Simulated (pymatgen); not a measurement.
# X-ray and neutron powder patterns of KCoF₃

KCoF₃ (space group Pm3̄m, No. 221), with a = 4.071 Å. Both patterns were computed from this one structure by kinematic theory, for Cu Kα₁ radiation (1.5406 Å) and neutrons of 1.622 Å (nuclear scattering alone). The axis d doesn’t depend on the wavelength, so lines of the same planes stand at the same place.

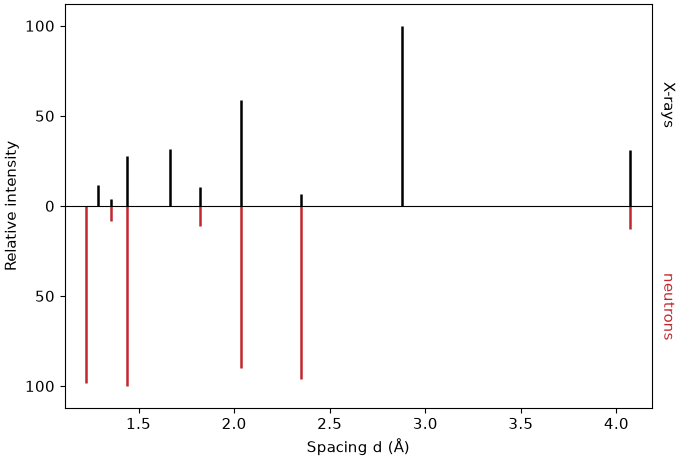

In the range that both cover, (110) (d = 2.879 Å) is the strongest line with X-rays and (220) (d = 1.439 Å) with neutrons. (111) goes from 6 % with X-rays to 96 % with neutrons. X-rays scatter from electrons, so Co with 27 of them outweighs F with 9, and the atoms' scattering falls off towards small d. Neutrons scatter from nuclei, without such a fall-off, and with scattering lengths that have nothing to do with the number of electrons: 2.5 fm for Co, 3.7 fm for K and 5.7 fm for F. The X-ray pattern was computed with B factors of 1.1 to 1.5 Å², the neutron pattern with the atoms at rest. Both patterns are scaled to their strongest line in the range shown; lines under about 1 % are missing.

Run times and hardware (pymatgen, KCoF3), all on 1 thread of Arm Neoverse V1, shared host:

| run | wall time |
| --- | --- |
| X-ray powder pattern | 1.5 s |
| neutron powder pattern | 1.6 s |
